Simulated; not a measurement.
# VSe2 (P-3m1): Migdal–Eliashberg transition temperature, part 2 of 2

Aim: the phonon-mediated transition temperature of VSe2 (P-3m1) at ambient pressure, over a range of μ*. The cell shown first is a relaxed one, from steps not shown here.

DFT PBEsol, scalar-relativistic, plane waves, PAW; PAW set soft_1.

So far, log mean phonon energy ħω_log (meV): step 2 (resistivity: q 3×3×1, k 9×9×4, scattering 12×12×8) 9.35.

## (3) Electron–phonon run: q 3×3×2, k 9×9×4, scattering 18×18×8

The next rung changes the q mesh, which sets the reach of the force constants and couplings; the scattering mesh, which samples the Fermi surface.

File input.yaml:

```yaml
crystal:
  lattice:
    - [3.2741976385, 0.0, 0.0]
    - [-1.6370988193, 2.835538332, 0.0]
    - [0.0, 0.0, 6.1494211305]
  atoms:
    - { symbol: V, position: [0.0, 0.0, 0.0] }
    - { symbol: Se, position: [0.3333333333, 0.6666666667, 0.2554251729] }
    - { symbol: Se, position: [0.6666666667, 0.3333333333, 0.7445748271] }
kpoints:
  mp_grid: { grid: [9, 9, 4] }
hamiltonian:
  xc: pbesol
  pseudopotentials: { kind: paw, paw: { folder: soft_1 }, xc_functional: pbe }
scf:
  occupations: { method: methfessel_paxton, width: 0.2 }
output:
  eigenvalues: true
phonons:
  method: dfpt
  qmesh: [3, 3, 2]
  temperatures: { t_max: 1000, t_step: 50 }
  qpath:
    path:
      - [[0.0, 0.0, 0.0], [0.5, 0.0, 0.0], [0.33333333, 0.33333333, 0.0], [0.0, 0.0, 0.0], [0.0, 0.0, 0.5], [0.5, 0.0, 0.5], [0.33333333, 0.33333333, 0.5], [0.0, 0.0, 0.5]]
      - [[0.5, 0.0, 0.5], [0.5, 0.0, 0.0]]
      - [[0.33333333, 0.33333333, 0.5], [0.33333333, 0.33333333, 0.0]]
    npoints: 10
  electrical_resistivity:
    mesh: [18, 18, 8]
    temperatures: [20.0, 50.0, 77.0, 100.0, 150.0, 200.0, 300.0, 400.0, 600.0, 800.0]
  superconductivity: { mesh: [18, 18, 8] }
```

Command:

```
> dft run input.yaml --threads 4 --pin off --max-ram 12288MiB --backend cpu --events-out ev --progress --plain --runs-dir out
```

Numbers of over 12 decimals in the logs are rounded to 6 here.

The log of the run:

```text
[...]
Crystal: 3 atoms, lattice volume = 57.092 Å³
Basis set: ecut = 420 eV, 1149 PW (Γ), exchange–correlation on 48×48×90 points (8 copies of the dense FFT grid, shifted against one another)
Bands: 27, of which v1, the nominal top of the filled ones, is band 23 counted from 1 (22 counted from 0)
Symmetry: 12 space group operations
k-points: 43 of 324
[...]
SCF iter   1: F=—  HF=-13745.205522 eV  |F-HF|=—  |Δ(HF+E_count)|=         —  Δρ=3.34e-1  dr2=1.38e2  ethr=3.10e-3  ⟨swp⟩=4.7  Hψ=4152  notcnv=0
[...]
SCF iter  15: F=-13735.900964 eV  HF=-13735.900964 eV  |F-HF|=3.64e-12  |Δ(HF+E_count)|=  1.82e-12  S|Δr|=    0.00e0  Δρ=8.70e-8  dr2=2.34e-12  ethr=1.00e-12  ⟨swp⟩=5.7  Hψ=4980  notcnv=0
SCF 1 converged in 15 iterations: F = -13735.900964 eV  dr2 = 2.34e-12
[...]
NSCF: frozen V_eff on 43 k-points
[...]
SCF iter   1: F=—  HF=-13745.205522 eV  |F-HF|=—  |Δ(HF+E_count)|=         —  Δρ=3.34e-1  dr2=1.38e2  ethr=3.10e-3  ⟨swp⟩=4.7  Hψ=4152  notcnv=0
[...]
SCF iter  15: F=-13735.900964 eV  HF=-13735.900964 eV  |F-HF|=3.64e-12  |Δ(HF+E_count)|=  1.82e-12  S|Δr|=    0.00e0  Δρ=8.72e-8  dr2=2.35e-12  ethr=1.00e-12  ⟨swp⟩=3.0  Hψ=2819  notcnv=0
SCF 2 converged in 15 iterations: F = -13735.900964 eV  dr2 = 2.35e-12
[...]
SCF converged after 15 iterations
[...]
Free energy (F): -13735.900964 eV
[...]
Internal energy: -13735.897073 eV  (E = F + TS)
E sigma→0 (E₀):  -13735.899991 eV
Entropy (-TS):   -0.003891 eV (-1.297 meV/atom)
Fermi energy:    11.131738 eV
[...]
--- Band table (eV; the first three rows and the last of 43) ---
  k-point 0: bands = [... 19 lower, 10.6143, 10.7754, 11.0577, 11.0577, 12.2278, 12.2278, 14.4962, 14.4962]
  k-point 1: bands = [... 19 lower, 9.0643, 11.0541, 11.0541, 11.4768, 12.1319, 12.1319, 14.6329, 14.6329]
  k-point 2: bands = [... 19 lower, 8.8708, 11.0505, 11.0505, 11.6484, 12.0430, 12.0430, 14.7641, 14.7641]
  k-point 42: bands = [... 19 lower, 7.2353, 8.4524, 8.4524, 11.7814, 11.7814, 12.0220, 14.1885, 14.1885]
[...]
ASR residual: 2.479e-5 → 0.000e0 eV/Å²; symmetrization residual: 9.802e-8 eV/Å²
  ASR residual per site (eV/Å²): 1.52e-5 2.48e-5 2.48e-5
  Γ frequencies (cm⁻¹): 0.00 0.00 0.00 147.79 147.79 218.81 227.26 227.26 366.61
--- Phonons (arbitrary-q DFPT): 6 irreducible q on the 3×3×2 mesh ---
[...]
interpolated dispersion: 93 rows × 9 modes
[...]
--- Electrical resistivity: potentials and phonons of a 3×3×2 supercell ---
[...]
at the Fermi level of each mesh (of a tensor a third of its trace):
[...]
18×18×8                     1.1903              3.5292    1.0701    1.4956          11.619
          9×9×4                     1.1495              3.4548    1.0715    1.5277          11.403
  resistivity on the deck's mesh, µΩ·cm:
[...]
20.00     8.1480e-1              no     5.3439e-1     5.3439e-1      1.3756e0        1.5798e0         8.0181e-1
     50.00      1.1025e1              no      8.9435e0      8.9435e0      1.5187e1        1.5003e1          9.5218e0
     77.00      2.4079e1              no      1.9598e1      1.9598e1      3.3039e1        3.0322e1          2.0733e1
    100.00      3.6082e1              no      2.9134e1      2.9134e1      4.9978e1        4.3956e1          3.1086e1
    150.00      6.2683e1              no      4.9769e1      4.9769e1      8.8512e1        7.3744e1          5.4011e1
    200.00      8.9009e1              no      6.9852e1      6.9852e1      1.2732e2        1.0327e2          7.6708e1
    300.00      1.4103e2              no      1.0884e2      1.0884e2      2.0542e2        1.6203e2          1.2170e2
    400.00      1.9309e2              no      1.4672e2      1.4672e2      2.8581e2        2.2113e2          1.6692e2
    600.00      2.9897e2              no      2.2010e2      2.2010e2      4.5672e2        3.4164e2          2.5931e2
    800.00      4.0791e2              no      2.9126e2      2.9126e2      6.4123e2        4.6585e2          3.5471e2
[...]
not converged in the mesh (λ_tr; the resistivity at 20 K by 17.09 %; the resistivity at 50 K by 12.49 %; the resistivity at 77 K by 13.75 %; the resistivity at 100 K by 13.35 %; the resistivity at 150 K by 11.59 %; the resistivity at 200 K by 10.19 %; the resistivity at 300 K by 10.89 %; the resistivity at 400 K by 12.10 %; the resistivity at 600 K by 13.94 %; the resistivity at 800 K by 15.44 %): between neighbour [...]
  vibrations of 18 cells: unjudged by the run; compare a larger repeat
[...]
--- Superconductivity: potentials and phonons of a 3×3×2 supercell ---
           mesh         λ    ħω_log (meV)  μ* declared at (meV)
        18×18×8    1.0701          11.619               15.933
          9×9×4    1.0715          11.403               15.615
  λ by the species' shares of the modes' patterns: V 0.4517, Se 0.6184
[...]
0.08     11.293        12.310        11.640        11.692        12.610        12.573         12.584
      0.10     10.377        11.219        10.446        10.487        11.485        11.450         11.459
      0.12      9.474        10.172         9.317         9.351        10.425        10.396         10.400
      0.13      9.028         9.663         8.777         8.809         9.918         9.893          9.896
      0.14      8.587         9.165         8.254         8.285         9.428         9.407          9.408
      0.16      7.720         8.197         7.257         7.288         8.495         8.484          8.480
      0.20      6.063         6.383         5.468         5.506         6.816         6.827          6.815
[...]
converged in the mesh: between neighbouring meshes, the two finest first, λ moves by 0.13 % and the anisotropic transition temperature over the full bandwidth at μ* = 0.13 by 1.49 %; converged means that the two finest part by at most 2.00 % and 5.00 %
  vibrations of 18 cells: unjudged by the run; compare a larger repeat
[...]
```

Wall time 8.7 min (4 threads of Arm Neoverse V2, shared host); peak memory 2.9 GiB; 34 min of CPU time.

Numbers from this step:

| Property | Result |
| --- | --- |
| zero point energy | 0.09498 eV/cell |
| highest frequency, solved or plainly interpolated | 366.6 cm⁻¹ |
| Debye temperature (second moment) | 345 K |
| resistivity at 300 K | 141 μΩ cm, mean of the axes |
| coupling constant λ | 1.07 |
| density of states at the Fermi level | 1.19 states/eV a spin and cell |
| log mean phonon energy ħω_log | 11.62 meV |
| transport coupling constant λ_tr | 1.706, 1.706, 1.074 (xx, yy, zz) |
| Drude plasma energy | 3.988, 3.988, 2.356 eV (xx, yy, zz) |
| resistivity times mean free path | 11.28, 11.28, 26.52 × 10⁻¹⁶ Ω m² (xx, yy, zz) |
| second-moment phonon energy ħω₂ | 15.93 meV |

Transition temperatures:

```tsv
μ*	McMillan Tc (K)	Allen–Dynes Tc (K)	isotropic Fermi-surface Tc (K)	isotropic full bandwidth Tc (K)	anisotropic Fermi-surface Tc (K)	anisotropic full bandwidth Tc (K)	anisotropic narrow window Tc (K)
0.08	11.3	12.3	11.6	11.7	12.6	12.6	12.6
0.1	10.4	11.2	10.4	10.5	11.5	11.5	11.5
0.12	9.47	10.2	9.32	9.35	10.4	10.4	10.4
0.13	9.03	9.66	8.78	8.81	9.92	9.89	9.9
0.14	8.59	9.16	8.25	8.28	9.43	9.41	9.41
0.16	7.72	8.2	7.26	7.29	8.49	8.48	8.48
0.2	6.06	6.38	5.47	5.51	6.82	6.83	6.81
```

The Eliashberg function α²F has structure finer than the step of the table below, so its rows give means over 2.5 meV, whole bins alone (the curve runs from 0.178 to 45.3 meV). Peaks (meV: height): α²F 9.05: 0.831, 14.03: 0.359, 19.35: 0.328, 21.48: 0.488, 22.91: 0.499, 23.61: 0.418, 29.65: 0.607; α²F tr 9.05: 1.31, 21.48: 0.638, 22.91: 0.944, 23.61: 0.667, 30.01: 0.951, 36.75: 0.249.

The Eliashberg function α²F by phonon energy; means over each step:

```tsv
phonon energy (meV)	α²F	α²F tr
2.5	0.00728	0.00691
5.0	0.0692	0.0889
7.5	0.423	0.696
10.0	0.535	0.788
12.5	0.247	0.271
15.0	0.159	0.162
17.5	0.0180	0.0173
20.0	0.246	0.285
22.5	0.343	0.510
25.0	0.204	0.281
27.5	0.0840	0.0856
30.0	0.270	0.372
32.5	0.0220	0.0199
35.0	0.0748	0.0845
37.5	0.124	0.145
40.0	0.0441	0.0569
42.5	0.0347	0.0498
```

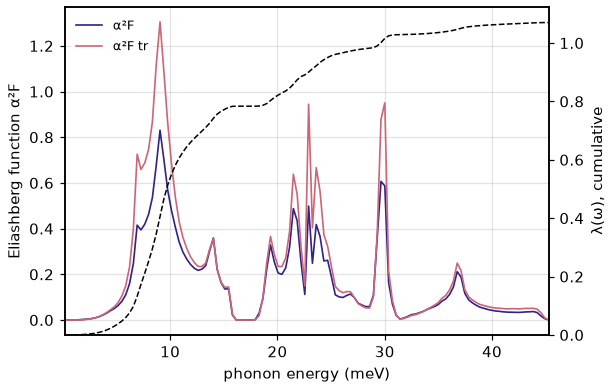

Eliashberg function α²F, plotted against phonon energy. The dashed line is the running λ.

The Eliashberg function α²F has structure finer than the step of the table below, so its rows give means over 2.5 meV, whole bins alone (the curve runs from 0.178 to 45.3 meV). Peaks (meV: height): α²F 9.05: 0.831, 14.03: 0.359, 19.35: 0.328, 21.48: 0.488, 22.91: 0.499, 23.61: 0.418, 29.65: 0.607; V 9.05: 0.387, 14.03: 0.159, 19.35: 0.0842, 21.48: 0.0901, 23.61: 0.138, 29.65: 0.271, 36.75: 0.155; Se 9.05: 0.444, 14.03: 0.200, 19.35: 0.244, 21.48: 0.398, 22.91: 0.432, 23.61: 0.28, 29.65: 0.336.

The Eliashberg function α²F by phonon energy; means over each step:

```tsv
phonon energy (meV)	α²F	V	Se
2.5	0.00728	0.00228	0.00502
5.0	0.0692	0.0303	0.0389
7.5	0.423	0.197	0.226
10.0	0.535	0.248	0.287
12.5	0.247	0.107	0.139
15.0	0.159	0.0665	0.0923
17.5	0.0180	9.8e-4	0.0170
20.0	0.246	0.0457	0.201
22.5	0.343	0.0704	0.273
25.0	0.204	0.0641	0.140
27.5	0.0840	0.0313	0.0527
30.0	0.270	0.121	0.149
32.5	0.0220	0.0151	0.00683
35.0	0.0748	0.0539	0.0209
37.5	0.124	0.0914	0.0329
40.0	0.0441	0.0329	0.0112
42.5	0.0347	0.0258	0.00896
```

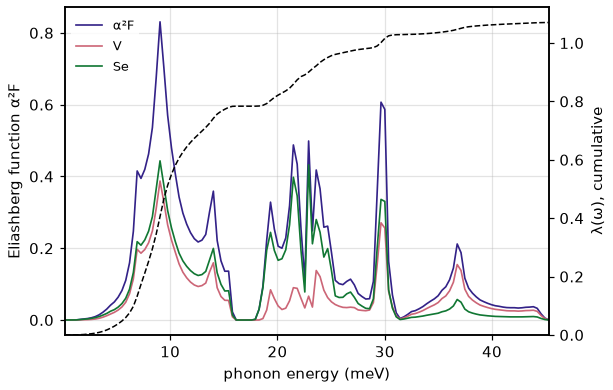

Eliashberg function α²F, plotted against phonon energy. The dashed line is the running λ.

Anisotropic full-bandwidth solution, weighted at the Fermi level. Gaps:

```tsv
mu*	T (K)	mean gap (meV)	5 % (meV)	95 % (meV)	mean Z
0.1	2.86	1.82	1.3	2.37	2.02
0.1	5.73	1.74	1.23	2.26	2.02
0.1	8.59	1.41	1	1.84	2.04
0.1	10.3	0.964	0.684	1.25	2.06
0.13	2.47	1.52	1.04	2.03	2.03
0.13	4.95	1.45	0.983	1.93	2.03
0.13	7.42	1.17	0.795	1.56	2.05
0.13	8.9	0.799	0.541	1.06	2.06
0.16	2.12	1.25	0.816	1.72	2.04
0.16	4.24	1.19	0.771	1.63	2.04
0.16	6.36	0.965	0.621	1.32	2.05
0.16	7.64	0.656	0.421	0.896	2.07
```

Table of dTc/da2F by phonon energy:

```tsv
phonon energy (meV)	dTc/da2F (K/meV)
2.5	2.40
5.0	3.14
7.5	3.08
10.0	2.84
12.5	2.58
15.0	2.34
17.5	2.13
20.0	1.94
22.5	1.77
25.0	1.63
27.5	1.50
30.0	1.39
32.5	1.30
35.0	1.21
37.5	1.13
40.0	1.06
42.5	0.993
45.0	0.936
```

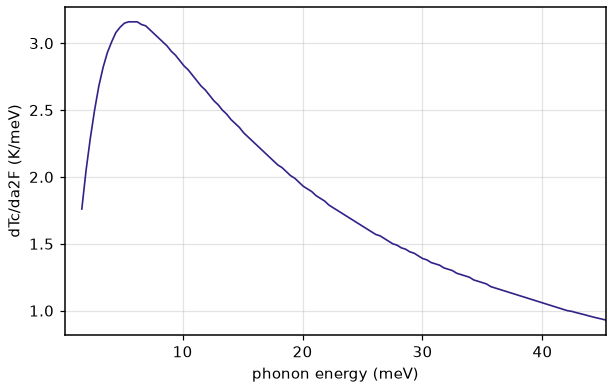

dTc/da2F, plotted against phonon energy.

Table of share of the Fermi-level states by lambda of a state:

```tsv
lambda of a state	share of the Fermi-level states
0.578	1.0e-4
0.639	0.056
0.699	0.251
0.760	0.0448
0.821	0.0468
0.882	0.038
0.942	0.0088
1.000	0.0444
1.060	0.0694
1.120	0.0161
1.190	0.0278
1.250	0.0627
1.310	0.0617
1.370	0.0267
1.430	0.0568
1.490	0.0388
1.550	0.048
1.610	0.043
1.670	0.0577
1.730	0.0016
1.790	3.0e-4
1.850	0
1.910	0
1.980	0
```

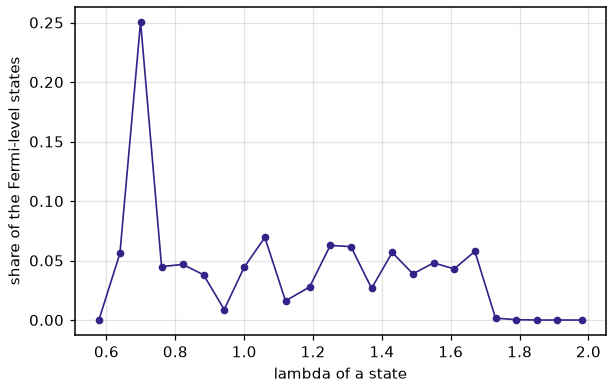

Share of the Fermi-level states, plotted against lambda of a state.

## (4) Results

| Quantity | Value |
| --- | --- |
| meshes | q 3×3×2, k 9×9×4, scattering 18×18×8 |
| coupling constant λ | 1.07 |
| log mean phonon energy ħω_log | 11.6 meV |
| Allen–Dynes Tc at μ* = 0.1 | 11.2 K |
| Allen–Dynes Tc at μ* = 0.13 | 9.66 K |
| anisotropic Eliashberg Tc at μ* = 0.1 | 11.5 K |
| anisotropic Eliashberg Tc at μ* = 0.13 | 9.89 K |

In words: In the last run (PBEsol, q 3×3×2, k 9×9×4, scattering 18×18×8), with λ = 1.1 and ħω_log = 11.6 meV, Tc at μ* = 0.13 is 9.0 K by McMillan's formula, 9.7 K by Allen and Dynes's and 9.9 K by the anisotropic Eliashberg equations. Raising μ* from 0.10 to 0.16 lowers the Allen–Dynes value from 11 to 8.2 K. The mean gap at a quarter of Tc gives 2Δ/k_B Tc = 3.57, against 3.53 in weak-coupling theory. The gap spreads from 1.0 to 2.0 meV over nine tenths of the Fermi surface. The run's transport test calls it not converged in the mesh; ρ(300 K) moves by 11 % in the component that moves most. In 1 of the runs shown, the last among them, the self-energy step met imaginary modes and the program fell back to plain Fourier phonons, a sign of a lattice near an instability that the q mesh may not hold. Over the runs, λ takes the values 1.31 and 1.07, in the order shown. μ* is a typed number, phonons are harmonic, and spin fluctuations are left out; at μ* = 0.13 McMillan's formula turns 1 % in λ into about 1.6 % in Tc.

[Logs are printed without paths, hosts, clocks, repeated set-up lines and the standing remarks that a program may print on its own settings, such as how far it seeks lower states.]

[Hosts, paths, dates, database ids (printed as entryN), source tags and the programs' standing remarks are cut or masked in the printed files.]
